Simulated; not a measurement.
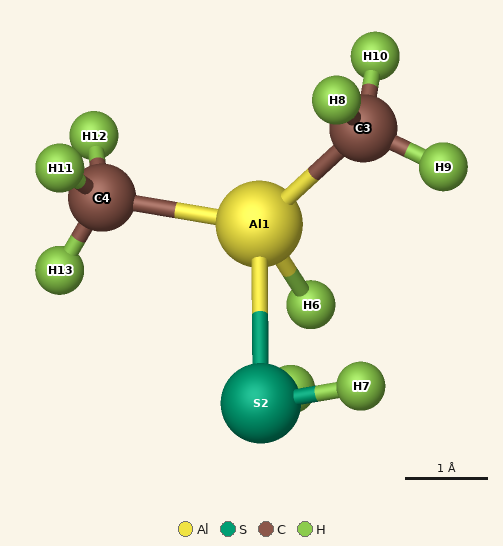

Figure 1. The starting structure (ball-and-stick view, seen at a tilt; atoms are numbered from 1 in the order of the input). Sticks mark near contacts. Bond lengths as drawn: Al–C 1.97 Å, Al–H 1.58 Å, Al–S 2.56 Å, C–H 1.09 to 1.10 Å and H–S 1.20 to 1.35 Å.

Run report: C2H9AlS, geometry relaxation

C2H9AlS, computed with RKS PBE0-D4/def2-TZVP.

The geometry is a transition state displaced along its imaginary mode. The reaction was set up to form Al1–H6 and S2–H5 and to break Al1–S2 and H5–H6 (atoms counted from 1 in the order of the input); sticks are drawn by distance alone. Figures and captions count atoms from 1; the log counts them from 0 in places.

### What the program printed
```
Functional definition: PBE0
  name "PBE0"
  cite "Adamo & Barone, J. Chem. Phys. 110, 6158 (1999) doi:10.1063/1.478522"
  cite "Perdew, Burke & Ernzerhof, Phys. Rev. Lett. 77, 3865 (1996) doi:10.1103/PhysRevLett.77.3865"
  parent pbe
  parameter a = 0.25
  parameter kappa = 0.804
  parameter beta = 0.06672455060314922
  exchange = (1 - a)*pbe_x(kappa = kappa, mu = beta*pi^2/3) + a*exact_x
  correlation = pbe_c(beta = beta)
1306 factors; their error is unknown
mean field evaluation 1: about -19632.6612 eV, gradient 7.2e1 eV
mean field evaluation 2: about -19627.6227 eV, gradient 7.8e1 eV
mean field evaluation 4: about -19644.4000 eV, gradient 2.4e0 eV
mean field evaluation 8: about -19644.4115 eV, gradient 9.5e-2 eV
mean field evaluation 16: about -19644.4379 eV, gradient 6.4e-5 eV
mean field -19644.43790380 eV, -721.9197774864 hartree, gradient 6.4e-5 eV, S^2 0.000000; 0 other end points of the search recorded, 0 dependent functions left out
the calculation of the forces begins
reference -19644.43793877 eV, -721.9197787714 hartree; 25, 25 occupied and 165, 165 virtual orbitals, 1306 factors
relax step   1: F+E_penalty+E_count = -19644.65335730 eV  Δ(F+E_penalty+E_count) = +0.000e0 eV  max|allowed force component| = 4.777e0 eV/Å  Δτ_max = 0.0000 Å  (27 SCF iters, accepted)
these checks for a lower state are left out or cut short: starts, cluster_reference, orbital_swaps, neighbouring_geometries, increment
1306 factors; their error is unknown
mean field -19645.01491091 eV, -721.9409821067 hartree, gradient 8.4e-6 eV, S^2 0.000000; 0 other end points of the search recorded, 0 dependent functions left out
[... from here on the field's lines of each further geometry are left out, up to the last ...]
relax step   2: F+E_penalty+E_count = -19645.22867341 eV  Δ(F+E_penalty+E_count) = -5.753e-1 eV  max|allowed force component| = 1.301e0 eV/Å  Δτ_max = 0.1949 Å  (29 SCF iters, accepted)
relax step   3: F+E_penalty+E_count = -19645.32341158 eV  Δ(F+E_penalty+E_count) = -9.474e-2 eV  max|allowed force component| = 5.330e-1 eV/Å  Δτ_max = 0.2000 Å  (28 SCF iters, accepted)
relax step   4: F+E_penalty+E_count = -19645.37761211 eV  Δ(F+E_penalty+E_count) = -5.420e-2 eV  max|allowed force component| = 2.706e-1 eV/Å  Δτ_max = 0.2000 Å  (28 SCF iters, accepted)
relax step   5: F+E_penalty+E_count = -19645.39263842 eV  Δ(F+E_penalty+E_count) = -1.503e-2 eV  max|allowed force component| = 7.961e-1 eV/Å  Δτ_max = 0.1930 Å  (27 SCF iters, accepted)
relax step   6: F+E_penalty+E_count = -19645.41439631 eV  Δ(F+E_penalty+E_count) = -2.176e-2 eV  max|allowed force component| = 3.701e-1 eV/Å  Δτ_max = 0.1014 Å  (28 SCF iters, accepted)
relax step   7: F+E_penalty+E_count = -19645.41078605 eV  Δ(F+E_penalty+E_count) = +3.610e-3 eV  max|allowed force component| = 2.802e-1 eV/Å  Δτ_max = 0.1266 Å  (27 SCF iters, rejected (line search))
relax step   8: F+E_penalty+E_count = -19645.42248521 eV  Δ(F+E_penalty+E_count) = -8.089e-3 eV  max|allowed force component| = 1.600e-1 eV/Å  Δτ_max = 0.0633 Å  (28 SCF iters, accepted)
relax step   9: F+E_penalty+E_count = -19645.42700680 eV  Δ(F+E_penalty+E_count) = -4.522e-3 eV  max|allowed force component| = 5.282e-2 eV/Å  Δτ_max = 0.0999 Å  (28 SCF iters, accepted)
relax step  10: F+E_penalty+E_count = -19645.42791509 eV  Δ(F+E_penalty+E_count) = -9.083e-4 eV  max|allowed force component| = 3.342e-1 eV/Å  Δτ_max = 0.1463 Å  (28 SCF iters, accepted)
relax step  11: F+E_penalty+E_count = -19645.43296303 eV  Δ(F+E_penalty+E_count) = -5.048e-3 eV  max|allowed force component| = 1.128e-1 eV/Å  Δτ_max = 0.0356 Å  (30 SCF iters, accepted)
relax step  12: F+E_penalty+E_count = -19645.43686834 eV  Δ(F+E_penalty+E_count) = -3.905e-3 eV  max|allowed force component| = 3.572e-2 eV/Å  Δτ_max = 0.1244 Å  (27 SCF iters, accepted)
relax step  13: F+E_penalty+E_count = -19645.42795377 eV  Δ(F+E_penalty+E_count) = +8.915e-3 eV  max|allowed force component| = 6.725e-1 eV/Å  Δτ_max = 0.1955 Å  (27 SCF iters, rejected (line search))
relax step  14: F+E_penalty+E_count = -19645.43455812 eV  Δ(F+E_penalty+E_count) = +2.310e-3 eV  max|allowed force component| = 1.242e-1 eV/Å  Δτ_max = 0.0592 Å  (28 SCF iters, rejected (line search))
relax step  15: F+E_penalty+E_count = -19645.43770917 eV  Δ(F+E_penalty+E_count) = -8.408e-4 eV  max|allowed force component| = 2.500e-2 eV/Å  Δτ_max = 0.0296 Å  (28 SCF iters, accepted)
relax step  16: F+E_penalty+E_count = -19645.43906362 eV  Δ(F+E_penalty+E_count) = -1.354e-3 eV  max|allowed force component| = 1.642e-1 eV/Å  Δτ_max = 0.0976 Å  (28 SCF iters, accepted)
relax step  17: F+E_penalty+E_count = -19645.44007926 eV  Δ(F+E_penalty+E_count) = -1.016e-3 eV  max|allowed force component| = 1.088e-1 eV/Å  Δτ_max = 0.0550 Å  (29 SCF iters, accepted)
relax step  18: F+E_penalty+E_count = -19645.44038513 eV  Δ(F+E_penalty+E_count) = -3.059e-4 eV  max|allowed force component| = 2.016e-1 eV/Å  Δτ_max = 0.1041 Å  (28 SCF iters, accepted)
relax step  19: F+E_penalty+E_count = -19645.44131360 eV  Δ(F+E_penalty+E_count) = -9.285e-4 eV  max|allowed force component| = 9.149e-2 eV/Å  Δτ_max = 0.0259 Å  (30 SCF iters, accepted)
relax step  20: F+E_penalty+E_count = -19645.44168773 eV  Δ(F+E_penalty+E_count) = -3.741e-4 eV  max|allowed force component| = 2.847e-3 eV/Å  Δτ_max = 0.0216 Å  (30 SCF iters, accepted)
relax step  21: F+E_penalty+E_count = -19645.44178844 eV  Δ(F+E_penalty+E_count) = -1.007e-4 eV  max|allowed force component| = 3.300e-3 eV/Å  Δτ_max = 0.0265 Å  (29 SCF iters, accepted)
relax step  22: F+E_penalty+E_count = -19645.44181943 eV  Δ(F+E_penalty+E_count) = -3.099e-5 eV  max|allowed force component| = 1.171e-2 eV/Å  Δτ_max = 0.0239 Å  (29 SCF iters, accepted)
the calculation of the forces begins
reference -19645.22592535 eV, -721.9487367442 hartree; 25, 25 occupied and 165, 165 virtual orbitals, 1306 factors
relax step  23: F+E_penalty+E_count = -19645.44182668 eV  Δ(F+E_penalty+E_count) = -7.248e-6 eV  max|allowed force component| = 3.862e-3 eV/Å  Δτ_max = 0.0014 Å  (21 SCF iters, accepted)
```

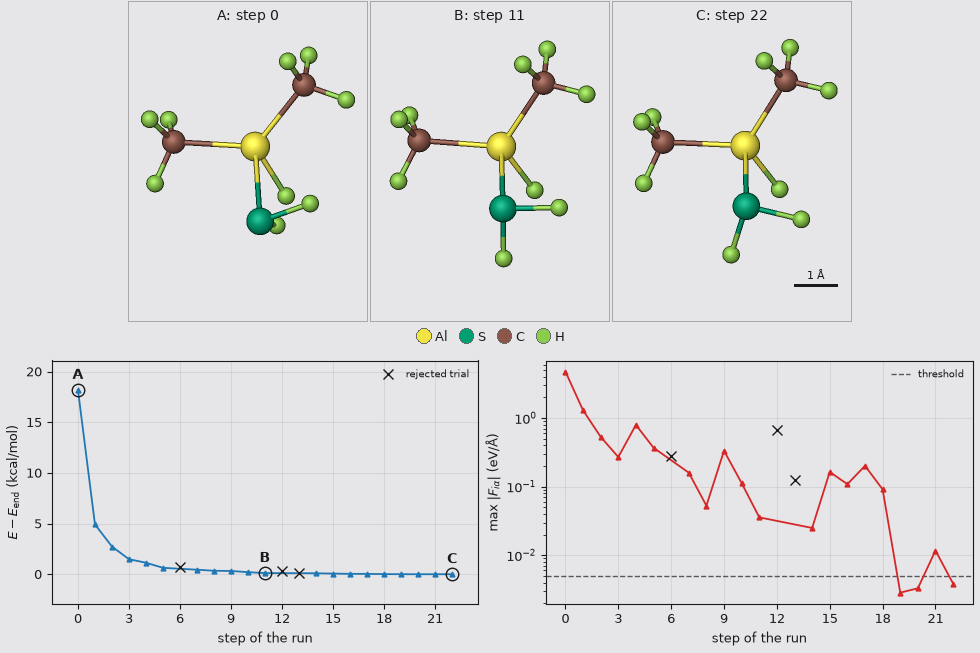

Figure 2. Frames of the relaxation (ball-and-stick view, seen at a tilt) above the curves, on which the letters mark them (the first geometry is step 0 here and step 1 in the log).

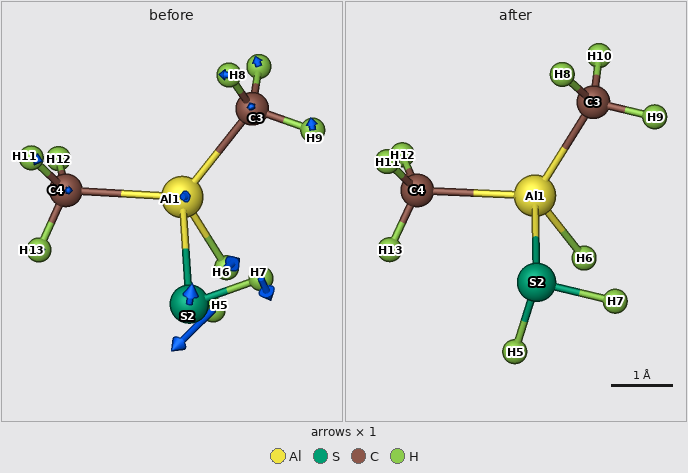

Figure 3. Before (left) and after (right) the relaxation, at one scale (ball-and-stick view, seen at a tilt). The blue arrows give the displacements, at true length. The energy falls by 18.2 kcal/mol in 22 geometry steps. Largest force component: 4.8 eV/Å at the start, 0.0039 eV/Å at the end. The line search rejected the trial steps at points 6, 12, 13 (counted from 0) and went back. The largest move after the best rigid fit is that of H5, 1.20 Å. By element the largest moves are H 1.20 Å, S 0.39 Å, Al 0.21 Å, C 0.13 Å. Among the contacts that change: S2–H5 1.201 → 1.344 Å, Al1–H6 1.575 → 1.605 Å, Al1–S2 2.563 → 2.581 Å, C3–H8 1.091 → 1.095 Å. Among the angles that change: Al1–S2–H5 52.8° → 96.3°, S2–Al1–H6 78.7° → 96.2°, S2–Al1–C3 105.2° → 97.4°. (Atoms are counted from 1 in the order of the input.)

```
1306 factors; their error is unknown
mean field -19645.22588852 eV, -721.9487353907 hartree, gradient 1.4e-5 eV, S^2 0.000000; 1 other end points of the search recorded, 0 dependent functions left out
the calculation of the forces begins
reference -19645.22592535 eV, -721.9487367442 hartree; 25, 25 occupied and 165, 165 virtual orbitals, 1306 factors
Total energy: -19645.44186351 eV, -721.9566723252 hartree
Atom 0 at    -0.429266    -0.234719    -0.325554 Å, force     0.001652    -0.000553    -0.000616 eV/Å
Atom 1 at     1.571711     1.327267    -0.794777 Å, force    -0.000472     0.002104    -0.003602 eV/Å
Atom 2 at    -1.361421     0.927313     0.962293 Å, force    -0.001298    -0.001149     0.002218 eV/Å
Atom 3 at     0.602543    -1.781513     0.323357 Å, force    -0.003862     0.000031     0.001088 eV/Å
Atom 4 at     2.010076     0.682359    -1.889126 Å, force    -0.000985     0.001530     0.001791 eV/Å
Atom 5 at    -0.975738    -0.275083    -1.834224 Å, force    -0.000187    -0.000372    -0.000326 eV/Å
Atom 6 at     0.889587     2.228217    -1.522000 Å, force     0.002274    -0.003132     0.001994 eV/Å
Atom 7 at    -0.755639     1.145612     1.847673 Å, force    -0.000393    -0.000568    -0.000990 eV/Å
Atom 8 at    -1.676248     1.881473     0.527873 Å, force     0.000042    -0.000322    -0.000437 eV/Å
Atom 9 at    -2.272773     0.434201     1.320042 Å, force     0.000370     0.002194    -0.000008 eV/Å
Atom 10 at     1.188656    -1.550789     1.218690 Å, force     0.001031     0.000199    -0.000420 eV/Å
Atom 11 at    -0.077377    -2.597226     0.595364 Å, force     0.001387    -0.000503     0.000208 eV/Å
Atom 12 at     1.285791    -2.187013    -0.429612 Å, force     0.000441     0.000539    -0.000901 eV/Å
Dipole moment:     0.453103     0.386922    -0.245060 e Å
```

### Trajectory as extended XYZ (Å, eV, eV/Å), 8 of the 23 frames kept, from step=1 to step=23
```
13
Properties=species:S:1:pos:R:3:forces:R:3 step=1 energy=-19644.65336
Al   -0.2332   -0.2264   -0.2462   -0.1048  -0.2049   0.8287
S     1.7318    1.1803   -1.1008    4.7766   2.7825   3.5684
C    -1.3162    1.0078    0.8441    0.0306  -0.2347  -0.1505
C     0.6645   -1.8630    0.3827   -0.2135   0.1443  -0.1049
H     0.8585    0.6793   -1.7551   -4.0196  -2.1463  -3.8778
H    -0.5255   -0.1951   -1.7940   -0.5649  -0.2879  -0.4639
H     1.0749    2.3481   -0.9726    0.0046  -0.0877  -0.0419
H    -0.8559    1.3114    1.7852    0.0409  -0.0058   0.0556
H    -1.5922    1.9065    0.2864    0.0053   0.0254  -0.0024
H    -2.2517    0.4893    1.0865   -0.0286   0.0663   0.0692
H     1.1898   -1.7610    1.3328    0.0131   0.0268   0.0666
H    -0.1120   -2.6258    0.5105    0.0461  -0.0861   0.0553
H     1.3672   -2.2513   -0.3595    0.0144   0.0081  -0.0024
13
Properties=species:S:1:pos:R:3:forces:R:3 step=4 energy=-19645.37761
Al   -0.3228   -0.2734   -0.2963   -0.0099  -0.0395   0.0057
S     1.7662    1.2063   -0.9484   -0.2706  -0.0703  -0.1996
C    -1.3208    0.9648    0.8587   -0.0021  -0.0182  -0.0079
C     0.6224   -1.8470    0.4033   -0.0495  -0.0118  -0.0061
H     1.2361    0.8844   -2.1523    0.2203   0.1011   0.1106
H    -0.8025   -0.3586   -1.8350    0.0221   0.0158   0.0446
H     1.0742    2.3593   -0.9070    0.0352  -0.0148   0.0158
H    -0.7895    1.2489    1.7721    0.0010  -0.0172  -0.0060
H    -1.5964    1.8810    0.3273   -0.0118   0.0220   0.0134
H    -2.2609    0.4908    1.1676    0.0242   0.0289   0.0164
H     1.1534   -1.6664    1.3427   -0.0182   0.0133  -0.0119
H    -0.1023   -2.6500    0.5885    0.0442   0.0080   0.0155
H     1.3425   -2.2400   -0.3210    0.0151  -0.0173   0.0096
13
Properties=species:S:1:pos:R:3:forces:R:3 step=7 energy=-19645.41079 accepted=F
Al   -0.3724   -0.3034   -0.3284   -0.0670   0.1360  -0.2802
S     1.6951    1.2130   -0.9123   -0.0753  -0.0139  -0.0183
C    -1.3213    0.9530    0.8573    0.1073   0.1233   0.1114
C     0.5907   -1.8575    0.3895    0.0601   0.0584   0.1491
H     1.5720    0.9892   -2.2317    0.0393  -0.0192   0.0194
H    -0.8866   -0.3751   -1.8474    0.0035  -0.0199  -0.0225
H     0.9823    2.3498   -0.9863   -0.0005  -0.0040   0.0200
H    -0.7353    1.1818    1.7540   -0.0108  -0.0045   0.0491
H    -1.6324    1.9142    0.4240    0.1095  -0.2162  -0.0901
H    -2.2371    0.4699    1.2082   -0.1126  -0.0475   0.0663
H     1.1284   -1.5743    1.3008    0.0406  -0.0688   0.0203
H    -0.1004   -2.6583    0.6715   -0.0480  -0.0024  -0.0007
H     1.3168   -2.3021   -0.2992   -0.0460   0.0787  -0.0239
13
Properties=species:S:1:pos:R:3:forces:R:3 step=10 energy=-19645.42792
Al   -0.3787   -0.2847   -0.3577   -0.0266  -0.0128   0.0072
S     1.6442    1.2409   -0.8536   -0.1344   0.1605  -0.3342
C    -1.3059    0.9382    0.8819    0.0069  -0.0369  -0.0080
C     0.5853   -1.8342    0.3818   -0.0348   0.0260   0.0127
H     1.7273    0.9392   -2.1729   -0.0162   0.0917   0.3088
H    -0.9138   -0.3703   -1.8706    0.0168   0.0118   0.0193
H     0.8933    2.3455   -1.0797    0.1672  -0.2320   0.0067
H    -0.6964    1.1945    1.7551   -0.0058   0.0101  -0.0080
H    -1.6406    1.8709    0.4156    0.0162  -0.0250   0.0021
H    -2.2049    0.4424    1.2671   -0.0080   0.0214   0.0103
H     1.1334   -1.5765    1.2941    0.0093  -0.0134  -0.0138
H    -0.1343   -2.6142    0.6573    0.0170  -0.0125  -0.0036
H     1.2909   -2.2917   -0.3185   -0.0076   0.0112   0.0006
13
Properties=species:S:1:pos:R:3:forces:R:3 step=14 energy=-19645.43456 accepted=F
Al   -0.3906   -0.2679   -0.3175   -0.1242  -0.0907  -0.0655
S     1.6167    1.2864   -0.8191   -0.0106   0.0075   0.0110
C    -1.3392    0.9434    0.9166    0.0621  -0.0074   0.0237
C     0.5925   -1.8356    0.3565    0.0212   0.0464   0.0364
H     1.8620    0.8524   -2.0659    0.0176  -0.0569  -0.0017
H    -0.9318   -0.3437   -1.8258    0.0098   0.0271  -0.0325
H     0.8683    2.3058   -1.2695   -0.0256   0.0393   0.0177
H    -0.7262    1.2048    1.7852   -0.0229   0.0225   0.0344
H    -1.6513    1.8754    0.4347    0.0085   0.0054  -0.0072
H    -2.2523    0.4766    1.3055    0.0508  -0.0212  -0.0269
H     1.1602   -1.6032    1.2628    0.0187  -0.0327   0.0226
H    -0.0999   -2.6462    0.6148    0.0015   0.0464  -0.0094
H     1.2914   -2.2480   -0.3783   -0.0069   0.0142  -0.0025
13
Properties=species:S:1:pos:R:3:forces:R:3 step=17 energy=-19645.44008
Al   -0.4155   -0.2606   -0.3295    0.0068  -0.0136  -0.0019
S     1.5876    1.2991   -0.8019   -0.0181   0.0443  -0.1088
C    -1.3400    0.9349    0.9346    0.0074   0.0116  -0.0016
C     0.5928   -1.8107    0.3453    0.0071  -0.0062  -0.0021
H     1.9406    0.7838   -1.9954   -0.0309   0.0208   0.0875
H    -0.9490   -0.3131   -1.8413   -0.0131   0.0007  -0.0087
H     0.8576    2.2775   -1.3707    0.0487  -0.0581   0.0315
H    -0.7265    1.1810    1.8074   -0.0017  -0.0015   0.0010
H    -1.6572    1.8754    0.4724   -0.0024   0.0007   0.0043
H    -2.2487    0.4561    1.3168    0.0022  -0.0068  -0.0044
H     1.1632   -1.5794    1.2506   -0.0019  -0.0001   0.0001
H    -0.0947   -2.6241    0.6053    0.0017   0.0047   0.0000
H     1.2898   -2.2197   -0.3935   -0.0059   0.0035   0.0032
13
Properties=species:S:1:pos:R:3:forces:R:3 step=20 energy=-19645.44169
Al   -0.4237   -0.2424   -0.3271   -0.0017  -0.0028   0.0013
S     1.5768    1.3210   -0.7956   -0.0015   0.0014  -0.0008
C    -1.3536    0.9303    0.9533    0.0007   0.0007   0.0009
C     0.5988   -1.7915    0.3303    0.0008   0.0027  -0.0024
H     1.9878    0.7123   -1.9208    0.0008  -0.0016   0.0010
H    -0.9668   -0.2871   -1.8369   -0.0005   0.0013  -0.0008
H     0.8779    2.2450   -1.4762    0.0017  -0.0010  -0.0004
H    -0.7433    1.1614    1.8323   -0.0009  -0.0005   0.0001
H    -1.6742    1.8782    0.5092    0.0003  -0.0003   0.0007
H    -2.2610    0.4388    1.3229   -0.0003  -0.0001  -0.0007
H     1.1768   -1.5627    1.2313    0.0010   0.0003   0.0003
H    -0.0845   -2.6070    0.5940    0.0000  -0.0001   0.0006
H     1.2889   -2.1962   -0.4169   -0.0002   0.0002   0.0002
13
Properties=species:S:1:pos:R:3:forces:R:3 step=23 energy=-19645.44183
Al   -0.4293   -0.2347   -0.3256    0.0017  -0.0006  -0.0006
S     1.5717    1.3273   -0.7948   -0.0005   0.0021  -0.0036
C    -1.3614    0.9273    0.9623   -0.0013  -0.0011   0.0022
C     0.6025   -1.7815    0.3234   -0.0039   0.0000   0.0011
H     2.0101    0.6824   -1.8891   -0.0010   0.0015   0.0018
H    -0.9757   -0.2751   -1.8342   -0.0002  -0.0004  -0.0003
H     0.8896    2.2282   -1.5220    0.0023  -0.0031   0.0020
H    -0.7556    1.1456    1.8477   -0.0004  -0.0006  -0.0010
H    -1.6762    1.8815    0.5279    0.0000  -0.0003  -0.0004
H    -2.2728    0.4342    1.3200    0.0004   0.0022   0.0000
H     1.1887   -1.5508    1.2187    0.0010   0.0002  -0.0004
H    -0.0774   -2.5972    0.5954    0.0014  -0.0005   0.0002
H     1.2858   -2.1870   -0.4296    0.0004   0.0005  -0.0009
```

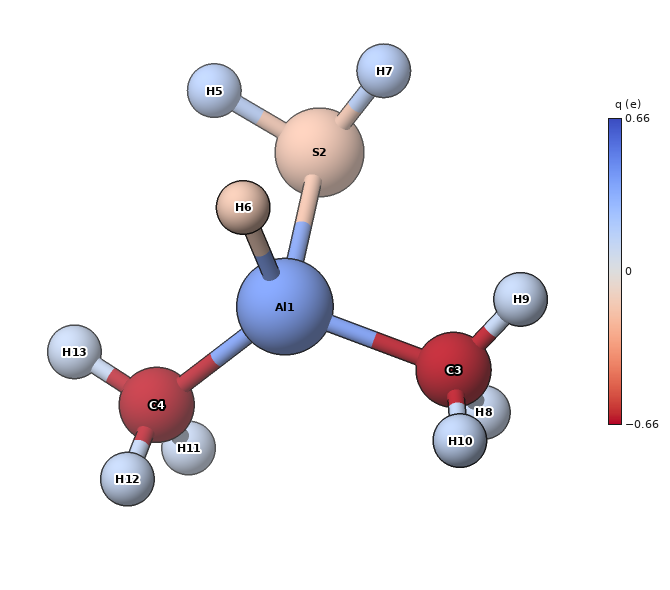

Figure 4. Mulliken charges, as the colour of each atom (ball-and-stick view, seen at a tilt; atoms are numbered from 1 in the order of the input). By element: Al +0.39, S −0.19, C −0.63 and H −0.13 to +0.21 e.

This output came from the following input.

### Input file
```yaml
crystal:
  periodic: [false, false, false]
  atoms:
    - {symbol: Al, position_ang: [-0.233196, -0.226400, -0.246241]}
    - {symbol: S, position_ang: [1.731753, 1.180303, -1.100793]}
    - {symbol: C, position_ang: [-1.316196, 1.007792, 0.844144]}
    - {symbol: C, position_ang: [0.664489, -1.862954, 0.382701]}
    - {symbol: H, position_ang: [0.858463, 0.679342, -1.755054]}
    - {symbol: H, position_ang: [-0.525485, -0.195134, -1.793997]}
    - {symbol: H, position_ang: [1.074884, 2.348144, -0.972628]}
    - {symbol: H, position_ang: [-0.855884, 1.311435, 1.785187]}
    - {symbol: H, position_ang: [-1.592250, 1.906511, 0.286379]}
    - {symbol: H, position_ang: [-2.251667, 0.489263, 1.086544]}
    - {symbol: H, position_ang: [1.189779, -1.761039, 1.332779]}
    - {symbol: H, position_ang: [-0.111954, -2.625839, 0.510483]}
    - {symbol: H, position_ang: [1.367164, -2.251325, -0.359505]}
basis:
  gaussian: {orbitals: def2-TZVP}
hamiltonian: {xc: pbe0, dispersion: d4}
relax: {f_tol: 0.005, max_steps: 200}
```

Launched with:
```bash
dft run in.yaml --threads 4 --pin off --events-out ev --progress --plain --max-ram 9574MiB
```

### Summary

```json
{"quantity": "outcome", "value": "converged"}
{"quantity": "total energy", "value": "−19645.4419 eV"}
{"quantity": "mean-field energy", "value": "−19645.2259 eV"}
{"quantity": "dispersion energy", "value": "−0.2159 eV"}
{"quantity": "SCF solution under orbital rotations", "value": "stable"}
{"quantity": "largest force (length of the vector) at the end", "value": "0.004 eV/Å"}
{"quantity": "dipole moment", "value": "3.09 D"}
{"quantity": "hardware", "value": "4 threads of Arm Neoverse V2, 23 GiB of memory available, shared host"}
{"quantity": "wall time", "value": "61 s (CPU time 3.8 min)"}
{"quantity": "peak memory", "value": "0.49 GiB"}
```
